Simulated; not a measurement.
# CaPd₂Ge₂: zone-centre modes as displacements

CaPd₂Ge₂ (space group I4/mmm, No. 139). Drawn is one of the zone-centre modes. The arrows give direction and relative size of each atom's displacement. Modes computed with PBEsol by linear response (a plane-wave cutoff of 420 eV and 12 × 12 × 12 k-points), at the computed lattice constants.

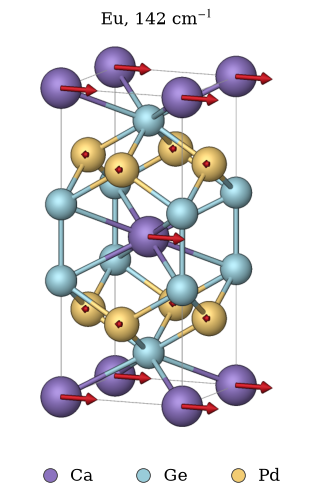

The Eu mode at 142 cm⁻¹ is twofold, so the motion can also point elsewhere; in it the Ge atoms stay at rest and the Ca atom and the Pd atoms move.

Measured cost: 9 s on 1 × NVIDIA GB200 (shared by up to 2 runs) with 16 threads of Arm Neoverse V2, shared host (DFPT phonons, PBEsol, CaGe2Pd2, 5 atoms, k-mesh 12×12×12, cutoff 420 eV).
